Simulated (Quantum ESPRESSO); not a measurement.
# PbSe (Clausthalite): potentials for phonons, part 2 of 3

Wanted: the same phonon run on PbSe (Clausthalite) at several levels.

Quantum ESPRESSO 7.5; DFT LDA, scalar-relativistic, plane waves, GBRV ultrasoft pseudopotentials.

So far. Step 2 (A first look): A gap of 0.19 eV on this mesh is too small to trust, so smearing is kept; the start stands at -2.3 GPa. Step 4 (Ground state): The cell stands at 0.004 GPa, close enough for phonons. The relaxed cell has a = 6.035 Å (conventional setting).

### Step 5. Linear response at Γ

At q = 0 one unit cell holds all displacements; symmetry groups them into irreducible representations that are solved one by one. With smeared occupations no response to a homogeneous field can be asked.

ph.in reads:

```
phonons
&INPUTPH
  prefix       = 'x'
  outdir       = './tmp'
  fildyn       = 'g.dyn'
  tr2_ph       = 1.0d-18
  alpha_mix(1) = 0.4
  nmix_ph      = 8
/
0.000000000000 0.000000000000 0.000000000000
```

On the command line:

```sh
OMP_NUM_THREADS=1 mpirun -n 4 ph.x -nk 4 -in ph.in > ph.out
```

Log:

```text
[banners, grids, parts of the stress and lines that vanish by symmetry left out]
[banner, memory and clock lines left out]
Program PHONON v.7.5

     ./tmp/x.save/

     IMPORTANT: XC functional enforced from input :
     Exchange-correlation= PZ
                           (   1   1   0   0   0   0   0)
     Any further DFT definition will be discarded
     Please, verify this is what you really want

     G-vector sticks info

     Check: negative core charge=   -0.000003

     negative rho (up, down):  1.643E-02 0.000E+00
     Reading collected, re-writing distributed wavefunctions in ./tmp/

     Number and degeneracy of irreps per q-point
       N         xq(1)         xq(2)         xq(3)   N irreps
       1   0.000000000   0.000000000   0.000000000       2
        3   3

     Calculation of q =    0.0000000   0.0000000   0.0000000

     phonons

     bravais-lattice index     =            0
     lattice parameter (alat)  =       8.0648  a.u.
     unit-cell volume          =     370.9074 (a.u.)^3
     number of atoms/cell      =            2
     number of atomic types    =            2
     kinetic-energy cut-off    =      40.0000  Ry
     charge density cut-off    =     240.0000  Ry
     convergence threshold     =      1.0E-18
     beta                      =       0.4000
     number of iterations used =            8
     Exchange-correlation= PZ
                           (   1   1   0   0   0   0   0)

     celldm(1)=    8.06480  celldm(2)=    0.00000  celldm(3)=    0.00000
     celldm(4)=    0.00000  celldm(5)=    0.00000  celldm(6)=    0.00000

     crystal axes: (cart. coord. in units of alat)
               a(1) = (  0.0000  0.7071  0.7071 )
               a(2) = (  0.7071  0.0000  0.7071 )
               a(3) = (  0.7071  0.7071  0.0000 )

     reciprocal axes: (cart. coord. in units 2 pi/alat)
               b(1) = ( -0.7071  0.7071  0.7071 )
               b(2) = (  0.7071 -0.7071  0.7071 )
               b(3) = (  0.7071  0.7071 -0.7071 )

     Atoms inside the unit cell:

     Cartesian axes

     site n.  atom      mass           positions (alat units)
        1  Pb    207.2000   tau(    1) = (    0.00000    0.00000    0.00000  )
        2  Se     78.9710   tau(    2) = (    0.70711    0.70711    0.70711  )

     Computing dynamical matrix for
                    q = (   0.0000000   0.0000000   0.0000000 )

     49 Sym.Ops. (with q -> -q+G )

     G cutoff =  395.4017  (  23289 G-vectors)     FFT grid: ( 40, 40, 40)
     G cutoff =  263.6011  (  12627 G-vectors)  smooth grid: ( 36, 36, 36)

     number of k points=    29  Gaussian smearing, width (Ry)=  0.0020
                       cart. coord. in units 2pi/alat
        k(    1) = (   0.0000000   0.0000000   0.0000000), wk =   0.0039062
        k(    2) = (   0.0883883   0.0883883  -0.0883883), wk =   0.0312500
        k(    3) = (   0.1767767   0.1767767  -0.1767767), wk =   0.0312500
        [... further k-points left out ...]

     PseudoPot. # 1 for Pb read from file:
     ./pseudo/Pb.upf
     Pseudo is Ultrasoft + core correction, Zval = 14.0
     Using radial grid of  899 points,  6 beta functions with:
                l(1) =   0
                l(2) =   0
                l(3) =   1
                l(4) =   1
                l(5) =   2
                l(6) =   2
     Q(r) pseudized with  6 coefficients,  rinner =    1.000   1.000   1.000
                                                       1.000   1.000

     PseudoPot. # 2 for Se read from file:
     ./pseudo/Se.upf
     Pseudo is Ultrasoft + core correction, Zval =  6.0
     Using radial grid of  877 points,  6 beta functions with:
                l(1) =   0
                l(2) =   0
                l(3) =   1
                l(4) =   1
                l(5) =   2
                l(6) =   2
     Q(r) pseudized with  8 coefficients,  rinner =    1.300   1.300   1.300
                                                       1.300   1.300

     Mode symmetry, O_h (m-3m)  point group:

     Atomic displacements:
     There are    2 irreducible representations

     Representation     1      3 modes -  To be done

     Representation     2      3 modes -  To be done

     Alpha used in Ewald sum =   2.3000

     negative rho (up, down):  1.643E-02 0.000E+00

     Representation #   1 modes #   1   2   3

     Self-consistent Calculation
      iter #   1   av.it.:   4.8
      thresh= 1.000E-02 alpha_mix =  0.400 |ddv_scf|^2 =  1.058E-07
      iter #   2   av.it.:  13.6
      thresh= 3.253E-05 alpha_mix =  0.400 |ddv_scf|^2 =  1.251E-08
      iter #   3   av.it.:  14.1
      thresh= 1.118E-05 alpha_mix =  0.400 |ddv_scf|^2 =  1.821E-09
      iter #   4   av.it.:  15.1
      thresh= 4.267E-06 alpha_mix =  0.400 |ddv_scf|^2 =  3.582E-11
      iter #   5   av.it.:  15.4
      thresh= 5.985E-07 alpha_mix =  0.400 |ddv_scf|^2 =  1.131E-12
      iter #   6   av.it.:  16.0
      thresh= 1.064E-07 alpha_mix =  0.400 |ddv_scf|^2 =  1.068E-14
      iter #   7   av.it.:  16.4
      thresh= 1.033E-08 alpha_mix =  0.400 |ddv_scf|^2 =  1.018E-15
      iter #   8   av.it.:  16.4
      thresh= 3.191E-09 alpha_mix =  0.400 |ddv_scf|^2 =  4.595E-18
      iter #   9   av.it.:  16.0
      thresh= 2.144E-10 alpha_mix =  0.400 |ddv_scf|^2 =  3.420E-19

     End of self-consistent calculation

     Convergence has been achieved

     Representation #   2 modes #   4   5   6

     Self-consistent Calculation
      iter #   1   av.it.:   7.8
      thresh= 1.000E-02 alpha_mix =  0.400 |ddv_scf|^2 =  2.428E-06
      iter #   2   av.it.:  14.4
      thresh= 1.558E-04 alpha_mix =  0.400 |ddv_scf|^2 =  2.582E-08
      iter #   3   av.it.:  16.6
      thresh= 1.607E-05 alpha_mix =  0.400 |ddv_scf|^2 =  2.891E-09
      iter #   4   av.it.:  17.0
      thresh= 5.377E-06 alpha_mix =  0.400 |ddv_scf|^2 =  1.899E-10
      iter #   5   av.it.:  17.0
      thresh= 1.378E-06 alpha_mix =  0.400 |ddv_scf|^2 =  2.841E-12
      iter #   6   av.it.:  16.1
      thresh= 1.686E-07 alpha_mix =  0.400 |ddv_scf|^2 =  5.383E-14
      iter #   7   av.it.:  16.0
      thresh= 2.320E-08 alpha_mix =  0.400 |ddv_scf|^2 =  1.916E-15
      iter #   8   av.it.:  16.5
      thresh= 4.377E-09 alpha_mix =  0.400 |ddv_scf|^2 =  4.703E-18
      iter #   9   av.it.:  15.5
      thresh= 2.169E-10 alpha_mix =  0.400 |ddv_scf|^2 =  1.342E-18
      iter #  10   av.it.:  16.4
      thresh= 1.159E-10 alpha_mix =  0.400 |ddv_scf|^2 =  2.664E-21

     End of self-consistent calculation

     Convergence has been achieved

     Number of q in the star =    1
     List of q in the star:
          1   0.000000000   0.000000000   0.000000000

     Diagonalizing the dynamical matrix

     q = (    0.000000000   0.000000000   0.000000000 )

 **************************************************************************
     freq (    1) =      -1.332288 [THz] =     -44.440358 [cm-1]
     freq (    2) =      -1.332288 [THz] =     -44.440358 [cm-1]
     freq (    3) =      -1.332288 [THz] =     -44.440358 [cm-1]
     freq (    4) =      -0.132573 [THz] =      -4.422154 [cm-1]
     freq (    5) =      -0.132573 [THz] =      -4.422154 [cm-1]
     freq (    6) =      -0.132573 [THz] =      -4.422154 [cm-1]
 **************************************************************************

     Mode symmetry, O_h (m-3m)  point group:

     freq (   1-   3) =        -44.4  [cm-1]   --> T_1u G_15  G_4- I
     freq (   4-   6) =         -4.4  [cm-1]   --> T_1u G_15  G_4- I
```

Elapsed: 87 s, on 4 MPI ranks of Arm Neoverse V1, shared host.

Read from the output:

* largest acoustic frequency at the zone centre before the sum rule: -4.42 cm⁻¹
* highest optical zone-centre mode (no LO-TO term): -44.44 cm⁻¹
* lowest optical zone-centre mode: -44.44 cm⁻¹

The acoustic modes at Γ come out as far as 4.4 cm⁻¹ from zero, where they should vanish, a small numerical error. The lowest optical mode is imaginary, 44i cm⁻¹, an instability at this level and on this k mesh.

### Step 6. Modes with the sum rule

A rigid shift of the crystal must cost nothing, but grids and finite bases break this; the acoustic sum rule is imposed before the matrix is diagonalised again.

dynmat.in reads:

```
&INPUT
  fildyn = 'g.dyn'
  asr    = 'simple'
  fileig = 'dynmat.eig'
/
```

On the command line:

```sh
dynmat.x -in dynmat.in > dynmat.out
```

Log:

```text
[banner, memory and clock lines left out]
Program DYNMAT v.7.5

     Reading Dynamical Matrix from file g.dyn
     ...Force constants read
     ...epsilon and Z* not read (not found on file)
     A direction for q was not specified:TO-LO splitting will be absent

     Polarizability (A^3 units)
     multiply by 1.000000 for Clausius-Mossotti correction
         0.000000    0.000000    0.000000
         0.000000    0.000000    0.000000
         0.000000    0.000000    0.000000

     IR activities are in (D/A)^2/amu units

# mode   [cm-1]    [THz]      IR
    1    -43.96   -1.3179    0.0000
    2    -43.96   -1.3179    0.0000
    3    -43.96   -1.3179    0.0000
    4     -0.00   -0.0000    0.0000
    5     -0.00   -0.0000    0.0000
    6     -0.00   -0.0000    0.0000
```

The job ended after 0.45 s (1 thread).

Numbers from this step:

```
highest optical zone-centre mode (no LO-TO term) : -43.96 cm⁻¹
lowest optical zone-centre mode                  : -43.96 cm⁻¹
```

Unit eigenvectors of the mass-weighted matrix after the sum rule; no LO-TO term. Modes at Γ, with each element's share of the kinetic energy (negative means imaginary):

| mode | frequency (cm⁻¹) | Pb % | Se % |
| --- | --- | --- | --- |
| 1 | -44.0 | 28 | 72 |
| 2 | -44.0 | 28 | 72 |
| 3 | -44.0 | 28 | 72 |
| 4 | 0.0 | 72 | 28 |
| 5 | 0.0 | 72 | 28 |
| 6 | 0.0 | 72 | 28 |

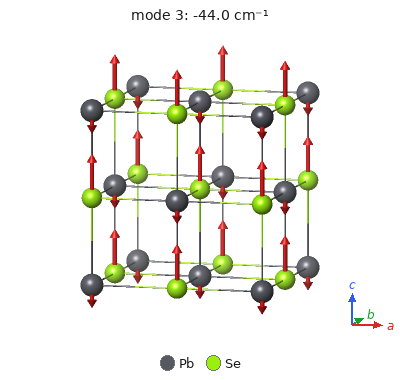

Displacement patterns of mode 3 at Γ; arrows are exaggerated. Some periodic images of atoms are drawn too.

The rule also moves an optical mode by 0.5 cm⁻¹.

### Step 7. Relaxing the cell and atoms, LDA, JTH PAW

Each level has its own equilibrium cell, and frequencies belong to that cell.

The potential files change with the level, under the same file names as before.

This step: DFT LDA, scalar-relativistic, plane waves, JTH PAW pseudopotentials (Quantum ESPRESSO 7.5).

relax.in reads:

```
&CONTROL
  calculation   = 'vc-relax'
  prefix        = 'x'
  outdir        = './tmp'
  pseudo_dir    = './pseudo'
  tprnfor       = .true.
  tstress       = .true.
  forc_conv_thr = 2.0d-05
  etot_conv_thr = 1.0d-07
  nstep         = 40
/
&SYSTEM
  ibrav       = 0
  nat         = 2
  ntyp        = 2
  ecutwfc     = 48
  ecutrho     = 240.0
  occupations = 'smearing'
  smearing    = 'gaussian'
  degauss     = 0.002
/
&ELECTRONS
  conv_thr         = 1.0d-11
  mixing_beta      = 0.7
  electron_maxstep = 100
/
&IONS
/
&CELL
  press_conv_thr = 0.2
/
ATOMIC_SPECIES
 Pb    207.2000  Pb.upf
 Se     78.9710  Se.upf
CELL_PARAMETERS angstrom
     0.000000000    3.017724821    3.017724821
     3.017724821    0.000000000    3.017724821
     3.017724821    3.017724821    0.000000000
ATOMIC_POSITIONS crystal
 Pb     0.000000000   0.000000000   0.000000000
 Se     0.500000000   0.500000000   0.500000000
K_POINTS automatic
 10 10 10 0 0 0
```

On the command line:

```sh
OMP_NUM_THREADS=1 mpirun -n 4 pw.x -nk 4 -in relax.in > relax.out
```

Log:

```text
[banners, grids, parts of the stress and lines that vanish by symmetry left out]
[banner, memory and clock lines left out]
Program PWSCF v.7.5

[...]
kinetic-energy cutoff     =      48.0000  Ry
     charge density cutoff     =     240.0000  Ry
     scf convergence threshold =      1.0E-11
[...]
energy convergence thresh.=      1.0E-07
     force convergence thresh. =      2.0E-05
     press convergence thresh. =      2.0E-01
     Exchange-correlation= SLA PW NOGX NOGC
                           (   1   4   0   0   0   0   0)
[...]
48 Sym. Ops., with inversion, found
[...]
number of k points=    47  Gaussian smearing, width (Ry)=  0.0020
[...]
End of self-consistent calculation
[...]
the Fermi energy is     8.1012 ev
!    total energy              =   -1031.21205313 Ry
[...]
48 Sym. Ops., with inversion, found
[...]
number of k points=    47  Gaussian smearing, width (Ry)=  0.0020
[...]
c_bands:  1 eigenvalues not converged
     c_bands:  1 eigenvalues not converged
     c_bands:  1 eigenvalues not converged
     c_bands:  1 eigenvalues not converged
[...]
c_bands:  1 eigenvalues not converged
     c_bands:  1 eigenvalues not converged
[...]
End of self-consistent calculation
[...]
the Fermi energy is     8.0839 ev
!    total energy              =   -1031.21205820 Ry
[...]
convergence has been achieved in  18 iterations
[...]
atom    1 type  1   force =     0.00000000    0.00000000    0.00000000
     atom    2 type  2   force =     0.00000000    0.00000000    0.00000000
     Total force =     0.000000     Total SCF correction =     0.000000
[...]
total   stress  (Ry/bohr**3)                   (kbar)     P=       -0.02
[...]
XML data file, charge density, pseudopotentials, collected wavefunctions
```

It took 54 s on 4 MPI ranks; 3.6 min of CPU time.

Little changed from the start: no atom moved by 0.005 Å and no cell edge by 0.1 %.

Numbers from this step:

```yaml
volume_per_atom: 27.51 Å³
pressure: -0.002 GPa
gap_on_the_k_mesh: 0.03720 eV
```

### Step 8. Self-consistent run for the response, LDA, JTH PAW

scf.in reads:

```
&CONTROL
  calculation = 'scf'
  prefix      = 'x'
  outdir      = './tmp'
  pseudo_dir  = './pseudo'
  tprnfor     = .true.
  tstress     = .true.
/
&SYSTEM
  ibrav       = 0
  nat         = 2
  ntyp        = 2
  ecutwfc     = 40.0
  ecutrho     = 200.0
  occupations = 'smearing'
  smearing    = 'gaussian'
  degauss     = 0.002
/
&ELECTRONS
  conv_thr         = 1.0d-12
  mixing_beta      = 0.7
  electron_maxstep = 100
/
ATOMIC_SPECIES
 Pb    207.2000  Pb.upf
 Se     78.9710  Se.upf
CELL_PARAMETERS angstrom
     0.000000000    3.018890669    3.018890669
     3.018890669    0.000000000    3.018890669
     3.018890669    3.018890669    0.000000000
ATOMIC_POSITIONS crystal
 Pb     0.000000000   0.000000000   0.000000000
 Se     0.500000000   0.500000000   0.500000000
K_POINTS automatic
 10 10 10 0 0 0
```

On the command line:

```sh
OMP_NUM_THREADS=1 mpirun -n 4 pw.x -nk 4 -in scf.in > scf.out
```

Log:

```text
[banners, grids, parts of the stress and lines that vanish by symmetry left out]
[banner, memory and clock lines left out]
Program PWSCF v.7.5

[...]
kinetic-energy cutoff     =      40.0000  Ry
     charge density cutoff     =     200.0000  Ry
     scf convergence threshold =      1.0E-12
[...]
Exchange-correlation= SLA PW NOGX NOGC
                           (   1   4   0   0   0   0   0)
[...]
48 Sym. Ops., with inversion, found
[...]
number of k points=    47  Gaussian smearing, width (Ry)=  0.0020
[...]
End of self-consistent calculation
[...]
the Fermi energy is     8.0839 ev
!    total energy              =   -1031.21154679 Ry
[...]
convergence has been achieved in  12 iterations
[...]
atom    1 type  1   force =    -0.00000000   -0.00000000    0.00000000
     atom    2 type  2   force =     0.00000000    0.00000000    0.00000000
     Total force =     0.000000     Total SCF correction =     0.000000
[...]
total   stress  (Ry/bohr**3)                   (kbar)     P=       -1.49
[...]
XML data file, charge density, pseudopotentials, collected wavefunctions
```

It took 9.9 s on 4 MPI ranks; 39 s of CPU time.

Numbers from this step:

```
pressure          : -0.149 GPa
gap on the k-mesh : 0.03730 eV
```

[end of part 2 of 3]

[Host names and launcher messages were left out of these logs when they were recorded.]

[Logs are printed without paths, hosts, clocks, repeated set-up lines and the standing remarks that a program may print on its own settings, such as how far it seeks lower states.]

[Hosts, paths, dates, database ids (printed as entryN), source tags and the programs' standing remarks are cut or masked in the printed files.]
